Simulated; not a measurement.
# Structure of CH₄

CH₄ (space group I4̄3m, No. 217); a = 4.261 Å. The picture shows the structure after relaxing cell and atoms with LDA.

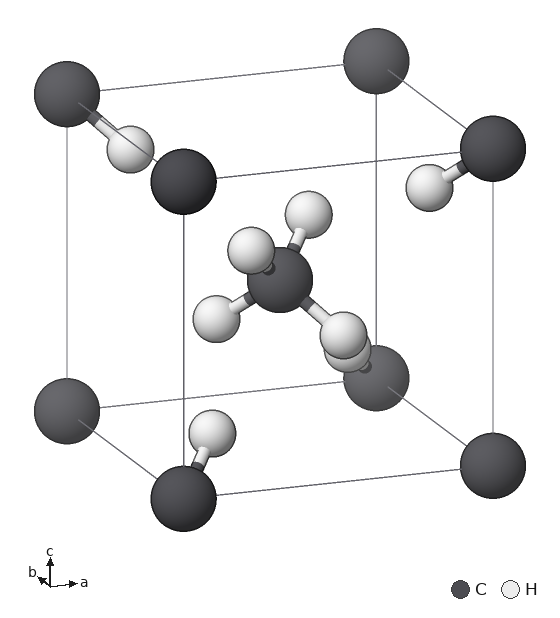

Thin lines mark the conventional cell.

**How many C atoms surround each H, and how far away?** One C, 1.10 Å away.

**And seen from C: to which atoms is it bound?** To four H.

**Which formula do these two numbers give?** Each H has 1 bonds to C and each C has 4 to H, so there are 1/4 C for each H: CH₄.

The structure is taken as given: this run doesn't tell whether it is the form that the compound takes at room conditions.

The run (cell relaxation, LDA, H4C, 5 atoms, k-mesh 8×8×8, cutoff 420 eV) took 0.72 s on 4 threads of Arm Neoverse V2, shared host.
